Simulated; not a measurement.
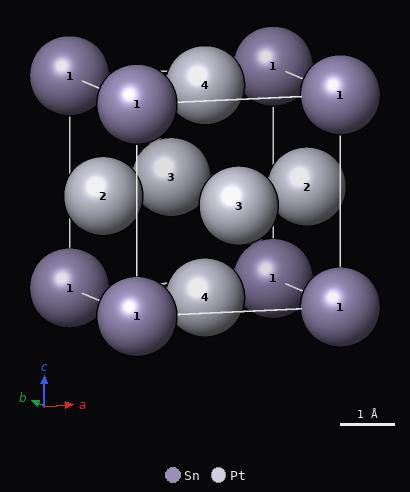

**Figure 1.** The structure as given in the input (spheres-only view of the cell of the calculation, seen slightly off an axis; atoms are numbered from 1 in the order of the input).

SnPt₃: elastic-constant calculation (part 1 of 2)

The run: elastic-constant calculation of SnPt₃ (4 atoms in the cell). Method and program: DFT, r2SCAN, PAW with the program's default frozen-core files, scalar-relativistic; elastic constants from stresses of strained cells, no spin polarisation.

The structure derives from an entry of the Crystallography Open Database. It belongs to a series of runs on one base structure; here: PAW files in place of LAPW. Figures and captions count atoms from 1; the log counts them from 0 in places.

Input file:
```yaml
crystal:
  lattice:
    - [4.02524168411, 0.0, 0.0]
    - [0.0, 4.02524168411, 0.0]
    - [0.0, 0.0, 4.02524168411]
  atoms:
    - { symbol: Sn, position: [0.0, 0.0, 0.0] }
    - { symbol: Pt, position: [0.0, 0.5, 0.5] }
    - { symbol: Pt, position: [0.5, 0.0, 0.5] }
    - { symbol: Pt, position: [0.5, 0.5, 0.0] }
kpoints:
  mp_grid: { grid: [8, 8, 8] }
scf:
  occupations: { method: fermi_dirac, width: 0.08 }
hamiltonian:
  xc: r2scan
  pseudopotentials: { kind: paw }
elastic:
  mode: relaxed_ion
  stencil: two_point
  amplitude: 0.008
```

Launch command:
```bash
dft run input.yaml --threads 2 --pin off --max-ram 5120MiB --backend cpu --events-out ev --progress --plain --runs-dir out
```

The program's output:
```
Engine: dft, aarch64-unknown-linux-gnu
Pseudopotentials: kind: paw
Pseudopotential: Sn, paw, valence charge 14, recommended cutoff 500 eV (meta_gga), Sn.paw
Pseudopotential: Pt, paw, valence charge 18, recommended cutoff 500 eV (meta_gga), Pt.paw
Functional definition: r2SCAN
  parameter k0 = 0.174
  parameter k1 = 0.065
  parameter a1 = 4.9479
  exchange = r2scan_x(k0 = k0, k1 = k1, a1 = a1)
  correlation = r2scan_c
Crystal: 4 atoms, lattice volume = 65.219 Å³
Basis set: ecut = 500 eV, 1647 PW (Γ), exchange–correlation on 120×120×120 points (64 copies of the dense FFT grid, shifted against one another)
Bands: 41, of which v1, the nominal top of the filled ones, is band 34 counted from 1 (33 counted from 0)
Symmetry: 48 space group operations
Space group: Pm-3m (ITA 221), of the structure as read, at distance tolerance 4.0e-5 Å
k-points: 35 of 512
Non-local potential: Sn, projectors of the file, l = 0: 2, l = 1: 2, l = 2: 2, l = 3: 2
Non-local potential: Pt, projectors of the file, l = 0: 3, l = 1: 2, l = 2: 2, l = 3: 1
PAW form: soft (Blöchl's): semilocal exchange-correlation on the pseudo side does not see the compensation charge
PAW frozen core: Sn, regenerated for the run's functional (the file was generated under x = pbe(κ = 0.804, μ = 0.2195149727645171), c = pbe(β = 0.06672455060314922))
PAW frozen core: Pt, regenerated for the run's functional (the file was generated under x = pbe(κ = 0.804, μ = 0.2195149727645171), c = pbe(β = 0.06672455060314922))
PAW one-centre angular grid: Sn, 590 points (default); XC on 249 of its mesh's 2787 points in the sphere
PAW one-centre angular grid: Pt, 590 points (default); XC on 160 Gauss nodes
Initial density: superposition of atomic densities (neutral atoms: chi_scale 0, normalization atom), corrected by the library's trained network
Initial wavefunctions: pseudopotential atomic-orbital guess
Functional: x = r2scan, c = r2scan; τ floored in thin density (d = 2e-4 eV/Å³)
SCF iter   1: F=—  HF=-43650.597871 eV  |F-HF|=—  |Δ(HF+E_count)|=         —  Δρ=1.55e-2  dr2=1.98e-1  dr2_τ=3.69e-2  ethr=1.77e-3  ⟨swp⟩=6.2  Hψ=5538  notcnv=0  defer=1
preconditioner: auto → Kerker (q_TF=auto, 2.747 Å⁻¹)  [metal: Δε(μ)=0.178 eV  Ē_g=13.323 eV  σ=0.080 eV  W_gap=0.49  n_scr=26 (ndim 8)  ℏωp=30.5 eV  f_vac=0.000  D(μ)=1.04/eV (n_scr^D=6)]
SCF iter   2: F=—  HF=-43650.589077 eV  |F-HF|=—  |Δ(HF+E_count)|=   8.79e-3  Δρ=6.30e-3  dr2=3.48e-2  dr2_τ=3.72e-3  ethr=2.92e-4  ⟨swp⟩=2.5  Hψ=2377  notcnv=0  defer=35
SCF iter   3: F=—  HF=-43650.585868 eV  |F-HF|=—  |Δ(HF+E_count)|=   3.21e-3  Δρ=1.99e-3  dr2=3.53e-3  dr2_τ=5.87e-5  ethr=5.12e-5  ⟨swp⟩=2.0  Hψ=1796  notcnv=0  defer=35
SCF iter   4: F=—  HF=-43650.585717 eV  |F-HF|=—  |Δ(HF+E_count)|=   1.52e-4  Δρ=5.23e-4  dr2=2.03e-4  dr2_τ=8.31e-6  ethr=5.19e-6  ⟨swp⟩=2.0  Hψ=1897  notcnv=0  defer=35
SCF iter   5: F=—  HF=-43650.585748 eV  |F-HF|=—  |Δ(HF+E_count)|=   3.13e-5  Δρ=1.69e-4  dr2=2.68e-5  dr2_τ=1.55e-6  ethr=2.98e-7  ⟨swp⟩=2.3  Hψ=2256  notcnv=0  defer=35
SCF iter   6: F=—  HF=-43650.585744 eV  |F-HF|=—  |Δ(HF+E_count)|=   4.26e-6  Δρ=3.47e-5  dr2=8.18e-7  dr2_τ=9.79e-8  ethr=3.95e-8  ⟨swp⟩=2.0  Hψ=2145  notcnv=0  defer=35
SCF iter   7: F=—  HF=-43650.585746 eV  |F-HF|=—  |Δ(HF+E_count)|=   1.70e-6  Δρ=1.86e-5  dr2=2.71e-7  dr2_τ=9.88e-9  ethr=1.20e-9  ⟨swp⟩=2.0  Hψ=2148  notcnv=0  defer=35
SCF iter   8: F=—  HF=-43650.585746 eV  |F-HF|=—  |Δ(HF+E_count)|=   1.18e-7  Δρ=5.02e-6  dr2=2.08e-8  dr2_τ=1.65e-9  ethr=3.99e-10  ⟨swp⟩=2.0  Hψ=2022  notcnv=0  defer=35
SCF iter   9: F=—  HF=-43650.585746 eV  |F-HF|=—  |Δ(HF+E_count)|=   7.45e-9  Δρ=1.16e-6  dr2=6.48e-10  dr2_τ=3.01e-11  ethr=3.06e-11  ⟨swp⟩=2.0  Hψ=2152  notcnv=0  defer=35
SCF iter  10: F=—  HF=-43650.585746 eV  |F-HF|=—  |Δ(HF+E_count)|=  7.13e-10  Δρ=2.63e-7  dr2=4.29e-11  dr2_τ=2.43e-12  ethr=9.53e-13 (applied; sched 1.00e-12)  ⟨swp⟩=2.0  Hψ=1997  notcnv=0  defer=35
SCF iter  11: F=—  HF=-43650.585746 eV  |F-HF|=—  |Δ(HF+E_count)|=  3.64e-11  Δρ=3.89e-8  dr2=5.97e-13  dr2_τ=2.31e-14  ethr=6.31e-14 (applied; sched 1.00e-12)  ⟨swp⟩=2.0  Hψ=2144  notcnv=0  defer=35
SCF iter  12: F=-43650.585746 eV  HF=-43650.585746 eV  |F-HF|=2.18e-11  |Δ(HF+E_count)|=  2.91e-11  Δρ=9.35e-9  dr2=4.90e-14  dr2_τ=1.51e-15  ethr=1.00e-12  ⟨swp⟩=8.8  Hψ=5784  notcnv=0
SCF 1 converged in 12 iterations: F = -43650.585746 eV  dr2 = 4.90e-14
  greatest PAW one-centre occupation: 1.000 electrons in one spin orbital (limit 2), on the Pt atom at site 3 (counted from 0), in its partial waves of l = 0
Initial density: handed on by an earlier stage of this run
Initial wavefunctions: those handed on with the density
iter 1 solved again at ethr=1.00e-12 eV; its pass at ethr=3.10e-3 eV (dr2=9.70e-14 eV) is discarded
SCF iter   1: F=—  HF=-43650.585746 eV  |F-HF|=—  |Δ(HF+E_count)|=         —  Δρ=9.36e-9  dr2=4.91e-14  dr2_τ=1.51e-15  ethr=1.00e-12  ⟨swp⟩=2.0  Hψ=5890  notcnv=0
preconditioner: auto → Kerker (q_TF=auto, 2.747 Å⁻¹)  [metal: Δε(μ)=0.054 eV  Ē_g=13.318 eV  σ=0.080 eV  W_gap=0.16  n_scr=26 (ndim 8)  ℏωp=30.5 eV  f_vac=0.000  D(μ)=1.17/eV (n_scr^D=6)]
SCF iter   2: F=-43650.585746 eV  HF=-43650.585746 eV  |F-HF|=7.28e-12  |Δ(HF+E_count)|=  3.64e-11  Δρ=6.68e-9  dr2=2.68e-14  dr2_τ=5.08e-16  ethr=1.00e-12  ⟨swp⟩=4.4  Hψ=4780  notcnv=0
SCF 2 converged in 2 iterations: F = -43650.585746 eV  dr2 = 2.68e-14
  greatest PAW one-centre occupation: 1.000 electrons in one spin orbital (limit 2), on the Pt atom at site 1 (counted from 0), in its partial waves of l = 0
Crystal: 4 atoms, lattice volume = 64.698 Å³
Symmetry: 16 space group operations
k-points: 75 of 512
iter 1 solved again at ethr=1.62e-6 eV; its pass at ethr=3.10e-3 eV (dr2=1.10e-3 eV) is discarded
SCF iter   1: F=—  HF=-43650.570610 eV  |F-HF|=—  |Δ(HF+E_count)|=         —  Δρ=1.26e-3  dr2=8.38e-4  dr2_τ=1.22e-2  ethr=1.62e-6  ⟨swp⟩=2.1  Hψ=15265  notcnv=0  defer=69
preconditioner: auto → Kerker (q_TF=auto, 2.751 Å⁻¹)  [metal: Δε(μ)=0.045 eV  Ē_g=13.394 eV  σ=0.080 eV  W_gap=0.14  n_scr=26 (ndim 8)  ℏωp=30.6 eV  f_vac=0.000  D(μ)=1.17/eV (n_scr^D=6)]
SCF iter   2: F=—  HF=-43650.581781 eV  |F-HF|=—  |Δ(HF+E_count)|=   1.12e-2  Δρ=5.43e-4  dr2=6.15e-5  dr2_τ=4.55e-5  ethr=1.23e-6  ⟨swp⟩=2.0  Hψ=5291  notcnv=0  defer=69
SCF iter   3: F=—  HF=-43650.581801 eV  |F-HF|=—  |Δ(HF+E_count)|=   1.98e-5  Δρ=3.13e-4  dr2=2.10e-5  dr2_τ=2.26e-6  ethr=9.05e-8  ⟨swp⟩=1.9  Hψ=3571  notcnv=0  defer=69
SCF iter   4: F=—  HF=-43650.581817 eV  |F-HF|=—  |Δ(HF+E_count)|=   1.61e-5  Δρ=4.31e-5  dr2=1.87e-6  dr2_τ=1.50e-7  ethr=3.09e-8  ⟨swp⟩=2.0  Hψ=4229  notcnv=0  defer=69
SCF iter   5: F=—  HF=-43650.581820 eV  |F-HF|=—  |Δ(HF+E_count)|=   3.27e-6  Δρ=2.24e-5  dr2=4.94e-7  dr2_τ=5.97e-8  ethr=2.75e-9  ⟨swp⟩=2.1  Hψ=4182  notcnv=0  defer=69
SCF iter   6: F=—  HF=-43650.581820 eV  |F-HF|=—  |Δ(HF+E_count)|=   1.47e-8  Δρ=6.74e-6  dr2=4.72e-8  dr2_τ=2.06e-9  ethr=7.26e-10  ⟨swp⟩=2.1  Hψ=3961  notcnv=0  defer=69
SCF iter   7: F=—  HF=-43650.581820 eV  |F-HF|=—  |Δ(HF+E_count)|=   1.28e-8  Δρ=2.44e-6  dr2=4.83e-9  dr2_τ=4.27e-10  ethr=6.94e-11  ⟨swp⟩=2.0  Hψ=4261  notcnv=0  defer=69
SCF iter   8: F=—  HF=-43650.581820 eV  |F-HF|=—  |Δ(HF+E_count)|=   1.14e-9  Δρ=6.22e-7  dr2=2.61e-10  dr2_τ=2.49e-11  ethr=7.10e-12  ⟨swp⟩=2.0  Hψ=4322  notcnv=0  defer=69
SCF iter   9: F=—  HF=-43650.581820 eV  |F-HF|=—  |Δ(HF+E_count)|=  1.38e-10  Δρ=2.29e-7  dr2=2.29e-11  dr2_τ=1.62e-12  ethr=3.84e-13 (applied; sched 1.00e-12)  ⟨swp⟩=2.0  Hψ=4629  notcnv=0  defer=73
SCF iter  10: F=—  HF=-43650.581820 eV  |F-HF|=—  |Δ(HF+E_count)|=  4.37e-11  Δρ=6.44e-8  dr2=3.12e-12  dr2_τ=2.61e-13  ethr=3.37e-14 (applied; sched 1.00e-12)  ⟨swp⟩=2.0  Hψ=4648  notcnv=0  defer=74
SCF iter  11: F=—  HF=-43650.581820 eV  |F-HF|=—  |Δ(HF+E_count)|=  2.18e-11  Δρ=1.71e-8  dr2=1.55e-13  dr2_τ=8.87e-15  ethr=4.58e-15 (applied; sched 1.00e-12)  ⟨swp⟩=2.0  Hψ=4598  notcnv=0  defer=74
SCF iter  12: F=-43650.581820 eV  HF=-43650.581820 eV  |F-HF|=1.46e-11  |Δ(HF+E_count)|=  2.91e-11  Δρ=4.60e-9  dr2=1.39e-14  dr2_τ=5.09e-16  ethr=1.00e-12  ⟨swp⟩=4.0  Hψ=9769  notcnv=0
SCF 3 converged in 12 iterations: F = -43650.581820 eV  dr2 = 1.39e-14
Crystal: 4 atoms, lattice volume = 65.741 Å³
Basis set: ecut = 500 eV, 1703 PW (Γ), exchange–correlation on 120×120×120 points (64 copies of the dense FFT grid, shifted against one another)
iter 1 solved again at ethr=1.21e-9 eV; its pass at ethr=3.10e-3 eV (dr2=8.26e-7 eV) is discarded
SCF iter   1: F=—  HF=-43650.581817 eV  |F-HF|=—  |Δ(HF+E_count)|=         —  Δρ=1.76e-4  dr2=7.26e-7  dr2_τ=4.26e-6  ethr=1.21e-9  ⟨swp⟩=3.1  Hψ=13575  notcnv=0  defer=71
preconditioner: auto → Kerker (q_TF=auto, 2.744 Å⁻¹)  [metal: Δε(μ)=0.018 eV  Ē_g=13.245 eV  σ=0.080 eV  W_gap=0.06  n_scr=26 (ndim 8)  ℏωp=30.4 eV  f_vac=0.000  D(μ)=1.18/eV (n_scr^D=6)]
SCF iter   2: F=—  HF=-43650.581928 eV  |F-HF|=—  |Δ(HF+E_count)|=   1.11e-4  Δρ=9.12e-5  dr2=4.12e-7  dr2_τ=1.71e-6  ethr=1.07e-9  ⟨swp⟩=2.1  Hψ=5567  notcnv=0  defer=71
SCF iter   3: F=—  HF=-43650.581962 eV  |F-HF|=—  |Δ(HF+E_count)|=   3.41e-5  Δρ=3.46e-5  dr2=5.93e-8  dr2_τ=2.46e-7  ethr=6.06e-10  ⟨swp⟩=2.0  Hψ=4188  notcnv=0  defer=71
SCF iter   4: F=—  HF=-43650.581968 eV  |F-HF|=—  |Δ(HF+E_count)|=   5.72e-6  Δρ=2.99e-6  dr2=7.36e-9  dr2_τ=3.80e-10  ethr=8.73e-11  ⟨swp⟩=2.0  Hψ=4283  notcnv=0  defer=71
SCF iter   5: F=—  HF=-43650.581968 eV  |F-HF|=—  |Δ(HF+E_count)|=   2.42e-9  Δρ=1.17e-6  dr2=1.43e-9  dr2_τ=2.11e-10  ethr=1.08e-11  ⟨swp⟩=2.0  Hψ=4189  notcnv=0  defer=71
SCF iter   6: F=—  HF=-43650.581968 eV  |F-HF|=—  |Δ(HF+E_count)|=  5.02e-10  Δρ=4.61e-7  dr2=2.05e-10  dr2_τ=2.55e-11  ethr=2.10e-12  ⟨swp⟩=2.0  Hψ=3929  notcnv=0  defer=71
SCF iter   7: F=—  HF=-43650.581968 eV  |F-HF|=—  |Δ(HF+E_count)|=  5.82e-11  Δρ=1.06e-7  dr2=1.11e-11  dr2_τ=7.39e-13  ethr=3.01e-13 (applied; sched 1.00e-12)  ⟨swp⟩=2.0  Hψ=4253  notcnv=0  defer=71
SCF iter   8: F=—  HF=-43650.581968 eV  |F-HF|=—  |Δ(HF+E_count)|=  2.18e-11  Δρ=5.00e-8  dr2=2.09e-12  dr2_τ=8.61e-14  ethr=1.63e-14 (applied; sched 1.00e-12)  ⟨swp⟩=2.0  Hψ=4226  notcnv=0  defer=71
SCF iter   9: F=—  HF=-43650.581968 eV  |F-HF|=—  |Δ(HF+E_count)|=  7.28e-12  Δρ=1.81e-8  dr2=2.02e-13  dr2_τ=8.02e-15  ethr=3.08e-15 (applied; sched 1.00e-12)  ⟨swp⟩=2.0  Hψ=4215  notcnv=0  defer=71
SCF iter  10: F=-43650.581968 eV  HF=-43650.581968 eV  |F-HF|=0.00e0  |Δ(HF+E_count)|=  7.28e-12  Δρ=3.53e-9  dr2=4.33e-15  dr2_τ=7.63e-16  ethr=1.00e-12  ⟨swp⟩=4.0  Hψ=9772  notcnv=0
SCF 4 converged in 10 iterations: F = -43650.581968 eV  dr2 = 4.33e-15
Crystal: 4 atoms, lattice volume = 65.218 Å³
Basis set: ecut = 500 eV, 1679 PW (Γ), exchange–correlation on 120×120×120 points (64 copies of the dense FFT grid, shifted against one another)
Symmetry: 8 space group operations
k-points: 105 of 512
iter 1 solved again at ethr=2.53e-7 eV; its pass at ethr=3.10e-3 eV (dr2=1.72e-4 eV) is discarded
```

Cost: the r2SCAN elastic-constant run behind this (4 atoms in its input) needed 80 s of wall time on 2 threads of Arm Neoverse V1, with a peak memory of 0.68 GiB. The host was shared, so the time is rough. The program was a development build.
